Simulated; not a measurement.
**CH₂Cl₂O₂: one molecule under many settings**

How do the results and run time of CH₂Cl₂O₂ respond when the settings are drawn wide?

Method: the settings change from run to run; program: unnamed code, Gaussian basis.

## Step 1: The molecule

An earlier PBE0-D4 in a triple-zeta def2 set relaxation fixed the geometry.

SMILES `OC(O)(Cl)Cl`, 7 atoms, charge 0, spin multiplicity 1.

Atoms are counted from 1 here; the program's logs count them from 0.

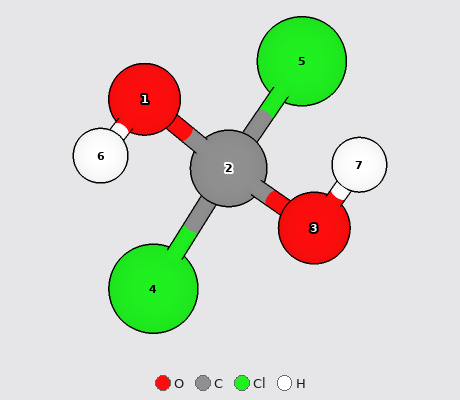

The structure; oxygen red, carbon grey, chlorine green, hydrogen white; atoms are numbered from 1 in the order of the file.

## Step 2: LC-wPBE/ANO-RCC-VTZP

Options: unrestricted orbitals, relativity set to scalar, the search for lower states set to off.

Input file in.yaml:

```yaml
crystal:
  periodic: [false, false, false]
  atoms:
    - {symbol: O, position_ang: [-0.530361, 0.711891, 0.833289]}
    - {symbol: C, position_ang: [0.015462, 0.113494, -0.264738]}
    - {symbol: O, position_ang: [0.525778, -1.127255, -0.016090]}
    - {symbol: Cl, position_ang: [-1.200495, -0.122084, -1.551689]}
    - {symbol: Cl, position_ang: [1.280445, 1.236446, -0.838319]}
    - {symbol: H, position_ang: [-1.248761, 0.144917, 1.142960]}
    - {symbol: H, position_ang: [1.219330, -1.025410, 0.648787]}
basis:
  gaussian: {orbitals: ANO-RCC-VTZP}
magnetization: {spin_polarized: true, initial_magnetization: 0}
hamiltonian: {xc: {name: LC-wPBE}, pseudopotentials: {relativity: scalar}}
scf: {lower_state_search: off}
```

Launch:

```
$ dft run in.yaml --threads 2 --pin off --events-out ev --progress --plain --max-ram 4352MiB
```

Log:

```text
Functional definition: LC-wPBE
  name "LC-wPBE"
  cite "Vydrov & Scuseria, J. Chem. Phys. 125, 234109 (2006) doi:10.1063/1.2409292"
  cite "Heyd & Scuseria, J. Chem. Phys. 120, 7274 (2004) doi:10.1063/1.1668634"
  cite "Ernzerhof & Perdew, J. Chem. Phys. 109, 3313 (1998) doi:10.1063/1.476928"
  cite "Perdew, Burke & Ernzerhof, Phys. Rev. Lett. 77, 3865 (1996) doi:10.1103/PhysRevLett.77.3865"
  parent pbe
  parameter omega = 0.4/bohr
  exchange = pbe_x_sr(omega) + exact_x_lr(omega)
  correlation = pbe_c
these checks for a lower state are left out or cut short: stability, starts, cluster_reference, orbital_swaps, neighbouring_geometries, increment
1411 factors; their error is unknown
400 factors; integrals over basis functions are off by at most 3.6e-5 eV
mean field evaluation 1: about -30277.9197 eV, gradient 4.2e1 eV
mean field evaluation 2: about -30277.6914 eV, gradient 4.5e1 eV
mean field evaluation 4: about -30283.4889 eV, gradient 9.3e-1 eV
mean field evaluation 8: about -30283.5023 eV, gradient 1.9e-2 eV
mean field evaluation 16: about -30283.4660 eV, gradient 1.2e-4 eV
mean field -30283.46598851 eV, -1112.8968482072 hartree, gradient 9.4e-6 eV, S^2 0.000000; 0 other end points of the search recorded, 0 dependent functions left out
reference -30283.46598852 eV, -1112.8968482076 hartree; 29, 29 occupied and 157, 157 virtual orbitals, 1411 factors
Total energy: -30283.46598852 eV, -1112.8968482076 hartree
Relativity: scalar
Checks for a lower state left out: stability, starts, cluster_reference, orbital_swaps, neighbouring_geometries, increment
```

Run time: 8 s. Hardware: 2 threads of Arm Neoverse V1, shared host; peak memory 0.43 GiB.

⟨S²⟩ 0.000.

## Step 3: PBE0-DH/aug-cc-pVDZ

Options: atoms shaken by 0.08 Å, density fitting with def2-universal-jkfit.

Input file in.yaml:

```yaml
crystal:
  periodic: [false, false, false]
  atoms:
    - {symbol: O, position_ang: [-0.588135, 0.770711, 0.773768]}
    - {symbol: C, position_ang: [0.021752, 0.184153, -0.446671]}
    - {symbol: O, position_ang: [0.541231, -1.143753, -0.028429]}
    - {symbol: Cl, position_ang: [-1.266270, -0.127598, -1.597252]}
    - {symbol: Cl, position_ang: [1.307778, 1.253251, -0.739940]}
    - {symbol: H, position_ang: [-1.210246, 0.226493, 1.138815]}
    - {symbol: H, position_ang: [1.151535, -1.131145, 0.740682]}
basis:
  gaussian: {orbitals: aug-cc-pVDZ, fitting: {mean_field: def2-universal-jkfit}}
hamiltonian: {xc: {name: PBE0-DH}}
output: {forces: true}
```

The command is unchanged.

Log, cut to the lines that bear on the results:

```text
Functional definition: PBE0-DH
  name "PBE0-DH"
  cite "Brémond & Adamo, J. Chem. Phys. 135, 024106 (2011) doi:10.1063/1.3604569"
  cite "Perdew, Burke & Ernzerhof, Phys. Rev. Lett. 77, 3865 (1996) doi:10.1103/PhysRevLett.77.3865"
[...]
521 factors; integrals over basis functions are off by at most 2.0e-1 eV
[...]
mean field -30190.29798105 eV, -1109.4729870847 hartree, gradient 5.6e-6 eV, S^2 0.000000; 0 other end points of the search recorded, 0 dependent functions left out
13 core orbitals not correlated: weight in the atoms' cores, before any rotation towards them, 1.000 or more for the frozen orbitals, at most 0.000 for the correlated occupied ones
reference -30190.29801302 eV, -1109.4729882596 hartree; 16, 16 occupied and 112, 112 virtual orbitals, 521 factors
second order -28.57954331 eV of doubles, -0.00000000 eV of singles
[...]
Total energy: -30193.87045594 eV, -1109.6042731152 hartree
Atom 0 at    -0.588135     0.770711     0.773768 Å, force     3.584751     2.109415    -3.361640 eV/Å
Atom 1 at     0.021752     0.184153    -0.446671 Å, force    -0.967413    -2.617539     5.957232 eV/Å
Atom 2 at     0.541231    -1.143753    -0.028429 Å, force    -0.816000     1.299847    -1.207084 eV/Å
Atom 3 at    -1.266270    -0.127598    -1.597252 Å, force     0.821969     0.187063    -0.299089 eV/Å
Atom 4 at     1.307778     1.253251    -0.739940 Å, force     0.626201     0.737938    -1.223626 eV/Å
Atom 5 at    -1.210246     0.226493     1.138815 Å, force    -2.543485    -2.651861     0.996312 eV/Å
Atom 6 at     1.151535    -1.131145     0.740682 Å, force    -0.706022     0.935139    -0.862104 eV/Å
Dipole moment:     0.022505    -0.120585     0.266977 e Å
```

Wall time 9 s (2 threads of Arm Neoverse V1, shared host); peak memory 0.39 GiB.

Largest force 6.578 eV/Å, dipole 1.41 D.

## Step 4: revPBE/cc-pVTZ

Set apart from the defaults: multiplicity 3, finite nuclei, D3(BJ) dispersion.

Input file in.yaml:

```yaml
crystal:
  periodic: [false, false, false]
  atoms:
    - {symbol: O, position_ang: [-0.530361, 0.711891, 0.833289]}
    - {symbol: C, position_ang: [0.015462, 0.113494, -0.264738]}
    - {symbol: O, position_ang: [0.525778, -1.127255, -0.016090]}
    - {symbol: Cl, position_ang: [-1.200495, -0.122084, -1.551689]}
    - {symbol: Cl, position_ang: [1.280445, 1.236446, -0.838319]}
    - {symbol: H, position_ang: [-1.248761, 0.144917, 1.142960]}
    - {symbol: H, position_ang: [1.219330, -1.025410, 0.648787]}
basis:
  gaussian: {orbitals: cc-pVTZ, nuclear_model: gaussian}
magnetization: {spin_polarized: true, initial_magnetization: 2}
hamiltonian: {xc: {name: revPBE}, dispersion: d3bj}
output: {forces: true}
```

Launched as before.

Log, cut to the lines that bear on the results:

```text
Functional definition: revPBE
  name "revPBE"
  cite "Zhang & Yang, Phys. Rev. Lett. 80, 890 (1998) doi:10.1103/PhysRevLett.80.890"
  cite "Perdew, Burke & Ernzerhof, Phys. Rev. Lett. 77, 3865 (1996) doi:10.1103/PhysRevLett.77.3865"
[...]
1164 factors; their error is unknown
[...]
mean field -30199.65688098 eV, -1109.8169203134 hartree, gradient 1.2e-5 eV, S^2 2.003126; 10 other end points of the search recorded, 0 dependent functions left out
[...]
reference -30199.65692181 eV, -1109.8169218137 hartree; 30, 28 occupied and 156, 158 virtual orbitals, 1164 factors
Total energy: -30200.08690428 eV, -1109.8327233781 hartree
Atom 0 at    -0.530361     0.711891     0.833289 Å, force    -0.444818     0.660417     1.320828 eV/Å
Atom 1 at     0.015462     0.113494    -0.264738 Å, force    -0.064058    -1.139775     2.388239 eV/Å
Atom 2 at     0.525778    -1.127255    -0.016090 Å, force     0.400029    -1.451506     0.336634 eV/Å
Atom 3 at    -1.200495    -0.122084    -1.551689 Å, force    -3.481167    -0.678334    -3.431527 eV/Å
Atom 4 at     1.280445     1.236446    -0.838319 Å, force     3.612595     3.022615    -1.481147 eV/Å
Atom 5 at    -1.248761     0.144917     1.142960 Å, force    -0.279791    -0.309200     0.378192 eV/Å
Atom 6 at     1.219330    -1.025410     0.648787 Å, force     0.257209    -0.104219     0.488782 eV/Å
Dipole moment:    -0.013864    -0.253235     0.530691 e Å
```

Run time: 24 s. Hardware: 2 threads of Arm Neoverse V1, shared host; peak memory 0.55 GiB.

Largest force 4.938 eV/Å, dipole 2.83 D, ⟨S²⟩ 2.003.

## Step 5: r2SCANh/aug-pcseg-2

Set apart from the defaults: D3(BJ) dispersion.

Changes to in.yaml since step 4:

```diff
@@ -11,5 +11,4 @@
 basis:
-  gaussian: {orbitals: cc-pVTZ, nuclear_model: gaussian}
-magnetization: {spin_polarized: true, initial_magnetization: 2}
-hamiltonian: {xc: {name: revPBE}, dispersion: d3bj}
+  gaussian: {orbitals: aug-pcseg-2}
+hamiltonian: {xc: {name: r2SCANh}, dispersion: d3bj}
 output: {forces: true}
```

The command is unchanged.

Log, cut to the lines that bear on the results:

```text
Warning: the engine holds no damping parameters fitted to this dispersion correction and functional, so the run takes those fitted to r2scanh beside the three-body term, which d3bj leaves out (hamiltonian.dispersion, under Limitations)
Functional definition: r2SCANh
  name "r2SCANh"
  cite "Bursch, Neugebauer, Ehlert & Grimme, J. Chem. Phys. 156, 134105 (2022) doi:10.1063/5.0086040"
  cite "Furness, Kaplan, Ning, Perdew & Sun, J. Phys. Chem. Lett. 11, 8208 (2020) doi:10.1021/acs.jpclett.0c02405"
  cite "Furness, Kaplan, Ning, Perdew & Sun, J. Phys. Chem. Lett. 11, 9248 (2020) doi:10.1021/acs.jpclett.0c03077"
  parent r2scan
[...]
1358 factors; their error is unknown
[...]
mean field -30207.62121514 eV, -1110.1096041953 hartree, gradient 6.9e-5 eV, S^2 0.000000; 0 other end points of the search recorded, 0 dependent functions left out
[...]
reference -30207.62123929 eV, -1110.1096050828 hartree; 29, 29 occupied and 255, 255 virtual orbitals, 1358 factors
Total energy: -30207.66713421 eV, -1110.1112916900 hartree
Atom 0 at    -0.530361     0.711891     0.833289 Å, force    -0.130107    -0.033053     0.101762 eV/Å
Atom 1 at     0.015462     0.113494    -0.264738 Å, force    -0.003009    -0.050798     0.105862 eV/Å
Atom 2 at     0.525778    -1.127255    -0.016090 Å, force     0.125385    -0.060644     0.094940 eV/Å
Atom 3 at    -1.200495    -0.122084    -1.551689 Å, force    -0.131096    -0.033124    -0.124794 eV/Å
Atom 4 at     1.280445     1.236446    -0.838319 Å, force     0.135589     0.115290    -0.047110 eV/Å
Atom 5 at    -1.248761     0.144917     1.142960 Å, force     0.096930     0.076488    -0.041473 eV/Å
Atom 6 at     1.219330    -1.025410     0.648787 Å, force    -0.093692    -0.014159    -0.089188 eV/Å
Dipole moment:    -0.011073    -0.205840     0.431474 e Å
```

Wall time 19 s (2 threads of Arm Neoverse V1, shared host); peak memory 0.97 GiB.

Largest force 0.184 eV/Å, dipole 2.30 D.

## Step 6: wB97X-V/def2-SVP

Set apart from the defaults: a grid of angular degree 23.

Changes to in.yaml since step 5:

```diff
@@ -11,4 +11,4 @@
 basis:
-  gaussian: {orbitals: aug-pcseg-2}
-hamiltonian: {xc: {name: r2SCANh}, dispersion: d3bj}
+  gaussian: {orbitals: def2-SVP, final_grid: {core_spheres: 8, valence_spheres: 7, degree: 23}}
+hamiltonian: {xc: {name: wB97X-V}}
 output: {forces: true}
```

Launched as before.

Log, cut to the lines that bear on the results:

```text
Functional definition: wB97X-V
  name "wB97X-V"
  cite "Mardirossian & Head-Gordon, Phys. Chem. Chem. Phys. 16, 9904 (2014) doi:10.1039/C3CP54374A"
  cite "Becke, J. Chem. Phys. 107, 8554 (1997) doi:10.1063/1.475007"
  cite "Vydrov & Van Voorhis, J. Chem. Phys. 133, 244103 (2010) doi:10.1063/1.3521275"
[...]
      + integral(e_c_pw_opposite_spin*poly(b97_u_opposite, cos0, cos1)) + vv10(b, c)
832 factors; integrals over basis functions are off by at most 1.0e-3 eV
176 factors; integrals over basis functions are off by at most 6.9e-6 eV
[...]
mean field -30191.59712105 eV, -1109.5207295991 hartree, gradient 4.8e-5 eV, S^2 0.000000; 0 other end points of the search recorded, 0 dependent functions left out
[...]
reference -30191.59712021 eV, -1109.5207295683 hartree; 29, 29 occupied and 59, 59 virtual orbitals, 832 factors
Total energy: -30191.59712021 eV, -1109.5207295683 hartree
Atom 0 at    -0.530361     0.711891     0.833289 Å, force     0.075603     0.100475     0.056598 eV/Å
Atom 1 at     0.015462     0.113494    -0.264738 Å, force     0.003771     0.074923    -0.158003 eV/Å
Atom 2 at     0.525778    -1.127255    -0.016090 Å, force    -0.075604    -0.105374    -0.045676 eV/Å
Atom 3 at    -1.200495    -0.122084    -1.551689 Å, force    -0.059929     0.015905    -0.017192 eV/Å
Atom 4 at     1.280445     1.236446    -0.838319 Å, force     0.060974     0.002317    -0.020606 eV/Å
Atom 5 at    -1.248761     0.144917     1.142960 Å, force    -0.153870    -0.112761     0.055619 eV/Å
Atom 6 at     1.219330    -1.025410     0.648787 Å, force     0.149055     0.024516     0.129258 eV/Å
Dipole moment:    -0.011705    -0.217765     0.456461 e Å
```

Run time: 3.8 s. Hardware: 2 threads of Arm Neoverse V1, shared host; peak memory 0.39 GiB.

Largest force 0.199 eV/Å, dipole 2.43 D.

## Step 7: B2GP-PLYP/cc-pVDZ

Set apart from the defaults: charge -1, multiplicity 2, the search for lower states set to full.

Changes to in.yaml since step 6:

```diff
@@ -11,4 +11,6 @@
 basis:
-  gaussian: {orbitals: def2-SVP, final_grid: {core_spheres: 8, valence_spheres: 7, degree: 23}}
-hamiltonian: {xc: {name: wB97X-V}}
-output: {forces: true}
+  gaussian: {orbitals: cc-pVDZ}
+total_charge: -1
+magnetization: {spin_polarized: true, initial_magnetization: 1}
+hamiltonian: {xc: {name: B2GP-PLYP}}
+scf: {lower_state_search: full}
```

Launched as before.

Log, cut to the lines that bear on the results:

```text
Functional definition: B2GP-PLYP
  name "B2GP-PLYP"
  cite "Karton, Tarnopolsky, Lamère, Schatz & Martin, J. Phys. Chem. A 112, 12868 (2008) doi:10.1021/jp801805p"
  cite "Becke, Phys. Rev. A 38, 3098 (1988) doi:10.1103/PhysRevA.38.3098"
  cite "Lee, Yang & Parr, Phys. Rev. B 37, 785 (1988) doi:10.1103/PhysRevB.37.785"
[...]
866 factors; integrals over basis functions are off by at most 1.1e-3 eV
[...]
mean field -30181.10501670 eV, -1109.1351518758 hartree, gradient 3.4e-6 eV, S^2 0.758319; 8 other end points of the search recorded, 0 dependent functions left out
13 core orbitals not correlated: weight in the atoms' cores, before any rotation towards them, 1.000 or more for the frozen orbitals, at most 0.000 for the correlated occupied ones
reference -30181.10510690 eV, -1109.1351551908 hartree; 17, 16 occupied and 58, 59 virtual orbitals, 866 factors
second order -24.68724697 eV of doubles, -0.00000000 eV of singles
Total energy: -30189.99251581 eV, -1109.4617614441 hartree
```

Wall time 16 s (2 threads of Arm Neoverse V1, shared host); peak memory 0.39 GiB.

⟨S²⟩ 0.758.

## Step 8: revPBE/def2-TZVPD

This run has atoms shaken by 0.15 Å, density fitting with cc-pVTZ-jkfit, D4 dispersion, high accuracy.

Input file in.yaml:

```yaml
crystal:
  periodic: [false, false, false]
  atoms:
    - {symbol: O, position_ang: [-0.382167, 0.578908, 0.762324]}
    - {symbol: C, position_ang: [0.030787, 0.104736, -0.353572]}
    - {symbol: O, position_ang: [0.346337, -1.269084, -0.226586]}
    - {symbol: Cl, position_ang: [-1.329316, 0.029720, -1.707947]}
    - {symbol: Cl, position_ang: [1.381437, 1.330074, -0.842789]}
    - {symbol: H, position_ang: [-1.036692, 0.244539, 1.106656]}
    - {symbol: H, position_ang: [1.334668, -0.838424, 0.496835]}
basis:
  gaussian: {orbitals: def2-TZVPD, fitting: {mean_field: cc-pVTZ-jkfit}}
hamiltonian: {xc: {name: revPBE}, dispersion: d4}
accuracy: high
output: {forces: true}
```

Same command.

Log, cut to the lines that bear on the results:

```text
Functional definition: revPBE
  name "revPBE"
  cite "Zhang & Yang, Phys. Rev. Lett. 80, 890 (1998) doi:10.1103/PhysRevLett.80.890"
  cite "Perdew, Burke & Ernzerhof, Phys. Rev. Lett. 77, 3865 (1996) doi:10.1103/PhysRevLett.77.3865"
[...]
539 factors; integrals over basis functions are off by at most 6.8e-1 eV
[...]
mean field -30202.94072471 eV, -1109.9375993444 hartree, gradient 2.2e-8 eV, S^2 0.000000; 0 other end points of the search recorded, 0 dependent functions left out
[...]
reference -30202.94073134 eV, -1109.9375995883 hartree; 29, 29 occupied and 198, 198 virtual orbitals, 539 factors
Total energy: -30203.53776570 eV, -1109.9595401961 hartree
Atom 0 at    -0.382167     0.578908     0.762324 Å, force     9.827545     8.215588    -2.762773 eV/Å
Atom 1 at     0.030787     0.104736    -0.353572 Å, force    -0.581937    -1.969586    -3.112061 eV/Å
Atom 2 at     0.346337    -1.269084    -0.226586 Å, force     4.879338     3.291472     2.218229 eV/Å
Atom 3 at    -1.329316     0.029720    -1.707947 Å, force     0.706642     0.362236     0.597221 eV/Å
Atom 4 at     1.381437     1.330074    -0.842789 Å, force    -0.452297    -1.109823    -0.155601 eV/Å
Atom 5 at    -1.036692     0.244539     1.106656 Å, force   -11.209554    -6.147734     5.576592 eV/Å
Atom 6 at     1.334668    -0.838424     0.496835 Å, force    -3.169736    -2.642153    -2.361606 eV/Å
Dipole moment:     0.035508    -0.048512     0.540330 e Å
```

Wall time 8 s (2 threads of Arm Neoverse V1, shared host); peak memory 0.39 GiB.

Largest force 13.948 eV/Å, dipole 2.61 D.

## Step 9: SPW92/def2-mTZVPP

Options: relativity set to none.

Input file in.yaml:

```yaml
crystal:
  periodic: [false, false, false]
  atoms:
    - {symbol: O, position_ang: [-0.530361, 0.711891, 0.833289]}
    - {symbol: C, position_ang: [0.015462, 0.113494, -0.264738]}
    - {symbol: O, position_ang: [0.525778, -1.127255, -0.016090]}
    - {symbol: Cl, position_ang: [-1.200495, -0.122084, -1.551689]}
    - {symbol: Cl, position_ang: [1.280445, 1.236446, -0.838319]}
    - {symbol: H, position_ang: [-1.248761, 0.144917, 1.142960]}
    - {symbol: H, position_ang: [1.219330, -1.025410, 0.648787]}
basis:
  gaussian: {orbitals: def2-mTZVPP}
hamiltonian: {xc: {name: SPW92}, pseudopotentials: {relativity: none}}
```

Same command.

Log:

```text
Functional definition: SPW92
  name "SPW92"
  cite "Dirac, Proc. Camb. Phil. Soc. 26, 376 (1930) doi:10.1017/S0305004100016108"
  cite "Slater, Phys. Rev. 81, 385 (1951) doi:10.1103/PhysRev.81.385"
  cite "Perdew & Wang, Phys. Rev. B 45, 13244 (1992) doi:10.1103/PhysRevB.45.13244"
  exchange = slater_x
  correlation = pw_c
1126 factors; their error is unknown
mean field evaluation 1: about -30085.1699 eV, gradient 6.7e1 eV
mean field evaluation 2: about -30060.3410 eV, gradient 1.3e2 eV
mean field evaluation 4: about -30092.1227 eV, gradient 6.0e0 eV
mean field evaluation 8: about -30092.2034 eV, gradient 1.2e-1 eV
mean field evaluation 16: about -30092.1916 eV, gradient 2.1e-4 eV
mean field -30092.19157509 eV, -1105.8676431646 hartree, gradient 2.2e-5 eV, S^2 0.000000; 0 other end points of the search recorded, 0 dependent functions left out
reference -30092.19160315 eV, -1105.8676441958 hartree; 29, 29 occupied and 102, 102 virtual orbitals, 1126 factors
Total energy: -30092.19160315 eV, -1105.8676441958 hartree
```

It took 1.1 s on 2 threads of Arm Neoverse V1, shared host; peak memory 0.39 GiB.

## Step 10: BLYP/6-31G

Changes to in.yaml since step 9:

```diff
@@ -11,3 +11,3 @@
 basis:
-  gaussian: {orbitals: def2-mTZVPP}
-hamiltonian: {xc: {name: SPW92}, pseudopotentials: {relativity: none}}
+  gaussian: {orbitals: 6-31G}
+hamiltonian: {xc: {name: BLYP}}
```

Launched as before.

Log:

```text
Functional definition: BLYP
  name "BLYP"
  cite "Becke, Phys. Rev. A 38, 3098 (1988) doi:10.1103/PhysRevA.38.3098"
  cite "Lee, Yang & Parr, Phys. Rev. B 37, 785 (1988) doi:10.1103/PhysRevB.37.785"
  parameter beta = 0.0042
  parameter a = 0.04918
  parameter b = 0.132
  parameter c = 0.2533
  parameter d = 0.349
  exchange = b88_x(beta = beta)
  correlation = lyp_c(a = a, b = b, c = c, d = d)
621 factors; integrals over basis functions are off by at most 2.2e-4 eV
mean field evaluation 1: about -30196.3984 eV, gradient 6.2e1 eV
mean field evaluation 2: about -30174.8676 eV, gradient 1.2e2 eV
mean field evaluation 4: about -30202.9901 eV, gradient 3.4e0 eV
mean field evaluation 8: about -30203.0059 eV, gradient 3.9e-1 eV
mean field -30203.00636076 eV, -1109.9400114248 hartree, gradient 3.5e-5 eV, S^2 0.000000; 0 other end points of the search recorded, 0 dependent functions left out
reference -30203.00662237 eV, -1109.9400210390 hartree; 29, 29 occupied and 28, 28 virtual orbitals, 621 factors
Total energy: -30203.00662237 eV, -1109.9400210390 hartree
```

Run time: 0.9 s. Hardware: 2 threads of Arm Neoverse V1, shared host; peak memory 0.39 GiB.

## Step 11: All runs side by side

```csv
level,charge,multiplicity,geometry,functions,energy (eV),time
LC-wPBE/ANO-RCC-VTZP,0,1,relaxed,186,-30283.466,8 s
PBE0-DH/aug-cc-pVDZ,0,1,shaken,141,-30193.870,9 s
revPBE/cc-pVTZ,0,3,relaxed,186,-30200.087,24 s
r2SCANh/aug-pcseg-2,0,1,relaxed,284,-30207.667,19 s
wB97X-V/def2-SVP,0,1,relaxed,88,-30191.597,3.8 s
B2GP-PLYP/cc-pVDZ,-1,2,relaxed,88,-30189.993,16 s
revPBE/def2-TZVPD,0,1,shaken,227,-30203.538,8 s
SPW92/def2-mTZVPP,0,1,relaxed,131,-30092.192,1.1 s
BLYP/6-31G,0,1,relaxed,57,-30203.007,0.9 s
```

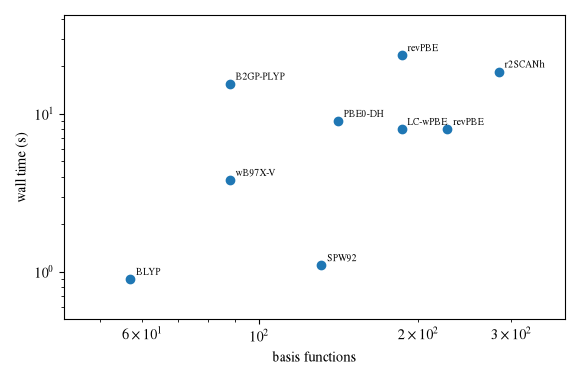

Wall time against the number of basis functions (shared host).

## Step 12: What came out

```
                                         quantity                 value
                                             runs                     9
                                         quickest     BLYP/6-31G, 0.9 s
                                          slowest  revPBE/cc-pVTZ, 24 s
spread of total energies, same state and geometry              191.3 eV
                  dipole, same state and geometry        2.30 to 2.43 D
```

revPBE/cc-pVTZ took 26 times as long as BLYP/6-31G. The jobs differ in tasks and options as well as level. The totals spread over 191 eV; they can't be compared across methods or bases. Some of these runs are scalar-relativistic and others not, which shifts the totals of all-electron atoms past neon by eV; core potentials, where a basis has them, take the core out of the total altogether. At the PBE0-D4/def2-TZVP geometry and in the same state, runs without warnings or point charges leave forces up to 0.20 eV/Å (wB97X-V/def2-SVP), against 13.9 eV/Å where the atoms were moved.
